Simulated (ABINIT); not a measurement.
**Hubbard response calculation, with input and output: MgNiH (part 1 of 3)**

MgNiH (P4/mmm, 3 atoms in the cell), computed with Kohn-Sham DFT of a periodic cell, LDA, DFT+U, JTH PAW LDA v2.0, spin-polarised (ABINIT 10.8.3).

The structure derives from a Materials Project entry.

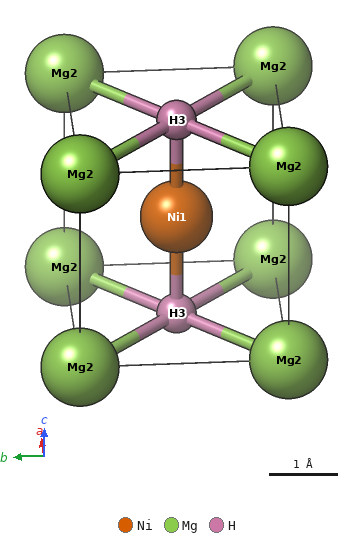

The structure (ball-and-stick view of the cell of the calculation, seen at an oblique angle; atoms are numbered from 1 in the order of the input). An atom can appear more than once, as a periodic image.

Input:
```
# Datasets
ndtset 2

# Pseudopotentials
pp_dirpath "./"
pseudos "Ni.LDA_PW-JTH.xml, Mg.LDA_PW-JTH.xml, H.LDA_PW-JTH.xml"

# Structure
structure "poscar:POSCAR"
natom 3

# Plane-wave basis
ecut 1115.666836 eV
pawecutdg 63.0

# k points
kptopt 2
ngkpt 4 4 4
nshiftk 1
shiftk 0.0 0.0 0.0

# Exchange and correlation
ixc 7

# Bands and occupations
nband 19
occopt 3
tsmear 0.05 eV

# Spin
nsppol 2
spinat
     0.0000000000     0.0000000000     1.0000000000
     0.0000000000     0.0000000000     0.0000000000
     0.0000000000     0.0000000000     0.0000000000
nsym 1

# DFT+U
usepawu 1
lpawu 2 -1 -1
upawu 0.0 0.0 0.0 eV
jpawu 0.0 0.0 0.0 eV
dmatpuopt 1

# SCF cycle
nstep 120
diemix 0.2
tolvrs 1.0e-9

# Output
prteig 0
prtebands 0
prtden 0
prtwf 0

# Linear response
irdwfk 1
macro_uj 1
pawujat 1
pawujv1 -0.1 eV
pawujv2 0.1 eV
```

File POSCAR:
```
MgNiH
1.0
    3.0881170000      0.0000000000      0.0000000000
    0.0000000000      3.0881170000      0.0000000000
    0.0000000000      0.0000000000      3.2570240000
Ni Mg H
1 1 1
Direct
    0.5000000000      0.5000000000      0.5000000000  Ni
    0.0000000000      0.0000000000      0.0000000000  Mg
    0.5000000000      0.5000000000      0.0000000000  H
```

File gs.abi:
```
# Pseudopotentials
pp_dirpath "./"
pseudos "Ni.LDA_PW-JTH.xml, Mg.LDA_PW-JTH.xml, H.LDA_PW-JTH.xml"

# Structure
structure "poscar:POSCAR"
natom 3

# Plane-wave basis
ecut 1115.666836 eV
pawecutdg 63.0

# k points
kptopt 2
ngkpt 4 4 4
nshiftk 1
shiftk 0.0 0.0 0.0

# Exchange and correlation
ixc 7

# Bands and occupations
nband 19
occopt 3
tsmear 0.05 eV

# Spin
nsppol 2
spinat
     0.0000000000     0.0000000000     1.0000000000
     0.0000000000     0.0000000000     0.0000000000
     0.0000000000     0.0000000000     0.0000000000
nsym 1

# DFT+U
usepawu 1
lpawu 2 -1 -1
upawu 0.0 0.0 0.0 eV
jpawu 0.0 0.0 0.0 eV
dmatpuopt 1

# SCF cycle
nstep 120
diemix 0.2
tolvrs 1.0e-9

# Output
prteig 0
prtebands 0
prtden 0
```

Machine: 1 thread of Intel Xeon @ 2.50GHz (Skylake/Cascade Lake), 64 GiB of memory available, shared host.

Launch command:
```bash
abinit gs.abi > log 2>&1
ln -s gso_WFK runi_DS1_WFK
ln -s gso_WFK runi_DS2_WFK
abinit run.abi > log 2>&1
lruj runo_DS1_LRUJ.nc runo_DS2_LRUJ.nc > lruj.log 2>&1
```

The program's output:
```
.Version 10.8.3 of ABINIT
 DATASET    1 : space group P1 (#  1); Bravais aP (primitive triclinic)
================================================================================
 Values of the parameters that define the memory need for DATASET  1.
     intxc =       0    ionmov =       0      iscf =      17    lmnmax =      18
     lnmax =       6     mgfft =      36  mpssoang =       3    mqgrid =    3001
     natom =       3  nloc_mem =       2    nspden =       2   nspinor =       1
    nsppol =       2      nsym =       1    n1xccc =       1    ntypat =       3
    occopt =       3   xclevel =       1
       mpw =        2638          nfft =       46656          nkpt =          36
 PAW method is used; the additional fine FFT grid is defined by:
   mgfftf=        45    nfftf =     91125
================================================================================
================================================================================

 DATASET    2 : space group P1 (#  1); Bravais aP (primitive triclinic)
================================================================================
 Values of the parameters that define the memory need for DATASET  2.
     intxc =       0    ionmov =       0      iscf =      17    lmnmax =      18
     lnmax =       6     mgfft =      36  mpssoang =       3    mqgrid =    3001
     natom =       3  nloc_mem =       2    nspden =       2   nspinor =       1
    nsppol =       2      nsym =       1    n1xccc =       1    ntypat =       3
    occopt =       3   xclevel =       1
       mpw =        2638          nfft =       46656          nkpt =          36
 PAW method is used; the additional fine FFT grid is defined by:
   mgfftf=        45    nfftf =     91125
================================================================================
================================================================================

--------------------------------------------------------------------------------
------------- Echo of variables that govern the present computation ------------
--------------------------------------------------------------------------------
 -outvars: echo values of preprocessed input variables --------
            acell      1.0000000000E+00  1.0000000000E+00  1.0000000000E+00 Bohr
              amu      5.86900000E+01  2.43050000E+01  1.00794000E+00
         atvshift1      -0.00367   -0.00367   -0.00367   -0.00367   -0.00367
                        -0.00367   -0.00367   -0.00367   -0.00367   -0.00367
                         0.00000    0.00000    0.00000    0.00000    0.00000
                         0.00000    0.00000    0.00000    0.00000    0.00000
                         0.00000    0.00000    0.00000    0.00000    0.00000
                         0.00000    0.00000    0.00000    0.00000    0.00000
         atvshift2       0.00367    0.00367    0.00367    0.00367    0.00367
                         0.00367    0.00367    0.00367    0.00367    0.00367
                         0.00000    0.00000    0.00000    0.00000    0.00000
                         0.00000    0.00000    0.00000    0.00000    0.00000
                         0.00000    0.00000    0.00000    0.00000    0.00000
                         0.00000    0.00000    0.00000    0.00000    0.00000
           diemix      2.00000000E-01
        dmatpuopt           1
             ecut      4.10000000E+01 Hartree
           irdwfk           1
              ixc           7
           jdtset        1    2
           kptopt           2
         kptrlatt        4    0    0      0    4    0      0    0    4
          kptrlen      2.33427815E+01
            lpawu           2      -1      -1
         macro_uj        1
            natom           3
            nband          19
        natvshift        5
           ndtset           2
            ngfft          36      36      36
          ngfftdg          45      45      45
             nkpt          36
           nspden           2
           nsppol           2
            nstep         120
             nsym           1
           ntypat           3
           occopt           3
        pawecutdg      6.30000000E+01 Hartree
           pawujv1    -3.6749322176E-03 Hartree
           pawujv2     3.6749322176E-03 Hartree
           prtden           0
        prtebands           0
           prteig           0
            prtwf           0
            rprim      5.8356953748E+00  0.0000000000E+00  0.0000000000E+00
                       0.0000000000E+00  5.8356953748E+00  0.0000000000E+00
                       0.0000000000E+00  0.0000000000E+00  6.1548833455E+00
          spgroup           1
           spinat      0.0000000000E+00  0.0000000000E+00  1.0000000000E+00
                       0.0000000000E+00  0.0000000000E+00  0.0000000000E+00
                       0.0000000000E+00  0.0000000000E+00  0.0000000000E+00
           tolvrs      1.00000000E-09
           tsmear      1.83746611E-03 Hartree
            typat      1  2  3
          usepawu           1
           useylm           1
           xangst      1.5440585000E+00  1.5440585000E+00  1.6285120000E+00
                       0.0000000000E+00  0.0000000000E+00  0.0000000000E+00
                       1.5440585000E+00  1.5440585000E+00  0.0000000000E+00
            xcart      2.9178476874E+00  2.9178476874E+00  3.0774416728E+00
                       0.0000000000E+00  0.0000000000E+00  0.0000000000E+00
                       2.9178476874E+00  2.9178476874E+00  0.0000000000E+00
             xred      5.0000000000E-01  5.0000000000E-01  5.0000000000E-01
                       0.0000000000E+00  0.0000000000E+00  0.0000000000E+00
                       5.0000000000E-01  5.0000000000E-01  0.0000000000E+00
            znucl       28.00000   12.00000    1.00000

================================================================================

 chkinp: Checking input parameters for consistency, jdtset=   1.

 chkinp: Checking input parameters for consistency, jdtset=   2.

================================================================================
== DATASET  1 ==================================================================

--- !DatasetInfo
iteration_state: {dtset: 1, }
dimensions: {natom: 3, nkpt: 36, mband: 19, nsppol: 2, nspinor: 1, nspden: 2, mpw: 2638, }
cutoff_energies: {ecut:  41.0, pawecutdg:  63.0, }
electrons: {nelect:   2.90000000E+01, charge:   0.00000000E+00, occopt:   3.00000000E+00, tsmear:   1.83746611E-03, }
meta: {optdriver: 0, ionmov: 0, optcell: 0, iscf: 17, paral_kgb: 0, }
...

 Exchange-correlation functional for the present dataset will be:
  LDA: Perdew-Wang 92 LSD fit to Ceperley-Alder data - ixc=7
  J.P.Perdew and Y.Wang, PRB 45, 13244 (1992)

 Real(R)+Recip(G) space primitive vectors, cartesian coordinates (Bohr,Bohr^-1):
 R(1)=  5.8356954  0.0000000  0.0000000  G(1)=  0.1713592  0.0000000  0.0000000
 R(2)=  0.0000000  5.8356954  0.0000000  G(2)=  0.0000000  0.1713592  0.0000000
 R(3)=  0.0000000  0.0000000  6.1548833  G(3)=  0.0000000  0.0000000  0.1624726
 Unit cell volume ucvol=  2.0960665E+02 bohr^3
 Angles (23,13,12)=  9.00000000E+01  9.00000000E+01  9.00000000E+01 degrees

 Coarse grid specifications (used for wave-functions):

 getcut: wavevector=  0.0000  0.0000  0.0000  ngfft=  36  36  36
         ecut(hartree)=     41.000   => boxcut(ratio)=   2.02920

 Fine grid specifications (used for densities):

 getcut: wavevector=  0.0000  0.0000  0.0000  ngfft=  45  45  45
         ecut(hartree)=     63.000   => boxcut(ratio)=   2.00077

--- Pseudopotential description ------------------------------------------------
- pspini: atom type   1  psp file is ./Ni.LDA_PW-JTH.xml
 Pseudopotential format is: paw10
 basis_size (lnmax)=  6 (lmn_size= 18), orbitals=   0   0   1   1   2   2
 Spheres core radius: rc_sph= 1.81432190
 Shapefunction is SIN type: shapef(r)=[sin(pi*r/rshp)/(pi*r/rshp)]**2
 Radius for shape functions =  1.60094920
 Compensation charge density is not taken into account in XC energy/potential

- pspini: atom type   2  psp file is ./Mg.LDA_PW-JTH.xml
 Pseudopotential format is: paw10
 basis_size (lnmax)=  4 (lmn_size=  8), orbitals=   0   0   1   1
 Spheres core radius: rc_sph= 1.90157919
 Shapefunction is SIN type: shapef(r)=[sin(pi*r/rshp)/(pi*r/rshp)]**2
 Radius for shape functions =  1.70710089
 Compensation charge density is not taken into account in XC energy/potential

- pspini: atom type   3  psp file is ./H.LDA_PW-JTH.xml
 Pseudopotential format is: paw10
 basis_size (lnmax)=  3 (lmn_size=  5), orbitals=   0   0   1
 Spheres core radius: rc_sph= 0.99495033
 Shapefunction is SIN type: shapef(r)=[sin(pi*r/rshp)/(pi*r/rshp)]**2
 Radius for shape functions =  0.79672474
 Compensation charge density is not taken into account in XC energy/potential

   9.54846133E+02                                ecore*ucvol(ha*bohr**3)
--------------------------------------------------------------------------------

-inwffil : will read wavefunctions from disk file runi_DS1_WFK

 ******************************************
 DFT+U Method used: FLL
 ******************************************

================================================================================

--- !BeginCycle
iteration_state: {dtset: 1, }
solver: {iscf: 17, nstep: 120, nline: 4, wfoptalg: 10, }
tolerances: {tolvrs: 1.00E-09, }
...

     iter   Etot(hartree)      deltaE(h)  residm     nres2   difmagsph maxmagsph
 ETOT  1  -235.12137909729    -2.351E+02 1.719E-05 6.386E-02 1.513E-07 1.513E-07
 ETOT  2  -235.12134105872     3.804E-05 1.209E-05 5.185E-03 4.594E-07 3.081E-07
 ETOT  3  -235.12133730215     3.757E-06 6.096E-05 8.534E-04 1.184E-06 1.492E-06
 ETOT  4  -235.12133565370     1.648E-06 1.453E-05 7.167E-06 1.248E-06 2.438E-07
 ETOT  5  -235.12133563766     1.603E-08 6.209E-05 1.498E-06 6.082E-08 3.046E-07
 ETOT  6  -235.12133563711     5.535E-10 1.473E-05 4.467E-07 8.631E-08 2.183E-07
 ETOT  7  -235.12133563527     1.842E-09 5.623E-05 6.808E-08 6.061E-08 1.577E-07
 ETOT  8  -235.12133563520     6.563E-11 1.299E-05 5.085E-09 7.246E-08 8.524E-08
 ETOT  9  -235.12133563520     1.023E-12 4.937E-05 2.616E-09 9.607E-09 7.563E-08
 ETOT 10  -235.12133563520     1.393E-12 1.138E-05 5.522E-11 3.836E-08 3.727E-08

 At SCF step   10       nres2   =  5.52E-11 < tolvrs=  1.00E-09 =>converged.

 Cartesian components of stress tensor (hartree/bohr^3)
  sigma(1 1)=  1.14720584E-04  sigma(3 2)= -8.19229182E-12
  sigma(2 2)=  1.14720519E-04  sigma(3 1)=  3.52098400E-12
  sigma(3 3)=  4.42909667E-04  sigma(2 1)=  1.46839767E-12

--- !ResultsGS
iteration_state: {dtset: 1, }
comment   : Summary of ground state results
lattice_vectors:
- [  5.8356954,   0.0000000,   0.0000000, ]
- [  0.0000000,   5.8356954,   0.0000000, ]
- [  0.0000000,   0.0000000,   6.1548833, ]
lattice_lengths: [   5.83570,    5.83570,    6.15488, ]
lattice_angles: [ 90.000,  90.000,  90.000, ] # degrees, (23, 13, 12)
lattice_volume:   2.0960665E+02
convergence: {deltae:  1.393E-12, res2:  5.522E-11, residm:  1.138E-05, diffor: null, }
etotal    :  -2.35121336E+02
entropy   :   0.00000000E+00
fermie    :   2.86046860E-01
cartesian_stress_tensor: # hartree/bohr^3
- [  1.14720584E-04,   1.46839767E-12,   3.52098400E-12, ]
- [  1.46839767E-12,   1.14720519E-04,  -8.19229182E-12, ]
- [  3.52098400E-12,  -8.19229182E-12,   4.42909667E-04, ]
pressure_GPa:  -6.5937E+00
xred      :
- [  5.0000E-01,   5.0000E-01,   5.0000E-01, Ni]
- [  0.0000E+00,   0.0000E+00,   0.0000E+00, Mg]
- [  5.0000E-01,   5.0000E-01,   0.0000E+00,  H]
cartesian_forces: # hartree/bohr
- [ -1.49880953E-09,  -3.95865497E-09,   1.23449343E-08, ]
- [ -1.08028820E-09,  -2.73472864E-09,  -4.55898411E-09, ]
- [  2.57909773E-09,   6.69338361E-09,  -7.78595017E-09, ]
force_length_stats: {min:   5.42495156E-09, max:   1.30504705E-08, mean:   9.68731000E-09, }
...

 Integrated electronic and magnetization densities in atomic spheres:
 ------------------------------------------------------------------------------------------------------------
 Radius=ratsph(iatom), smearing ratsm=  0.0000. Diff(up-dn)=approximate z local magnetic moment.
    Atom    Radius    up_density   dn_density  Total(up+dn)  Diff(up-dn)
    1 Ni   1.81432     7.966342     7.966342     15.932684     0.000000
    2 Mg   1.90158     4.129876     4.129876      8.259752    -0.000000
    3  H   0.99495     0.227528     0.227528      0.455055    -0.000000
 ------------------------------------------------------------------------------------------------------------
  Sum:                12.323746    12.323746     24.647491     0.000000
 Total magnetization (from the atomic spheres):                0.000000
 Total magnetization (exact up - dn):                          0.000000

 ---------- DFT+U DATA ---------------------------------------------------

 ====== For Atom     1, occupations for correlated orbitals. lpawu =   2

 Atom   1. Occ. for lpawu and for spin  1 =   3.45823
 Atom   1. Occ. for lpawu and for spin  2 =   3.45823
 => On atom   1,  local Mag. for lpawu is       -0.000000

 == Occupation matrix for correlated orbitals:

 Occupation matrix for spin  1
     0.72692    0.00000    0.00000   -0.00000    0.00000
     0.00000    0.70894   -0.00000   -0.00000    0.00000
     0.00000   -0.00000    0.61992    0.00000   -0.00000
    -0.00000   -0.00000    0.00000    0.70894    0.00000
     0.00000    0.00000   -0.00000    0.00000    0.69352

 Occupation matrix for spin  2
     0.72692    0.00000    0.00000   -0.00000   -0.00000
     0.00000    0.70894   -0.00000   -0.00000    0.00000
     0.00000   -0.00000    0.61992    0.00000   -0.00000
    -0.00000   -0.00000    0.00000    0.70894    0.00000
    -0.00000    0.00000   -0.00000    0.00000    0.69352

 ---------- calculate U, (J) start ----------

 All pawujat  ok and equal to   1
 macro_uj=1 and nspden=2: standard determination of Hubbard U-parameter

*********************************************************************
************************  Linear Response U  ************************

 Info printed for perturbed atom:    1

  Perturbations           Occupations
 --------------- -----------------------------
    alpha [eV]     Unscreened      Screened
 --------------- -----------------------------
   0.0000000000   6.9063148383   6.9063148383
  -0.1000000000   6.9130598638   6.9164699822

                    Scalar response functions:
                    Chi0 [eV^-1]:     -0.33725
                    Chi [eV^-1]:      -0.10155

 The scalar U from the two-point regression scheme is   6.88208 eV.
*********************************************************************
*********************************************************************
Note: For more reliable linear regressions of the response
matrices, it is advised that you have more than two points.
See the LRUJ protocol for more information.
```

Timing: the ABINIT run behind this (3 atoms in its input) needed 8.1 min of wall time on one thread of Intel Xeon Platinum 8259CL (Skylake/Cascade Lake). The machine was shared with other jobs, which can slow a run.
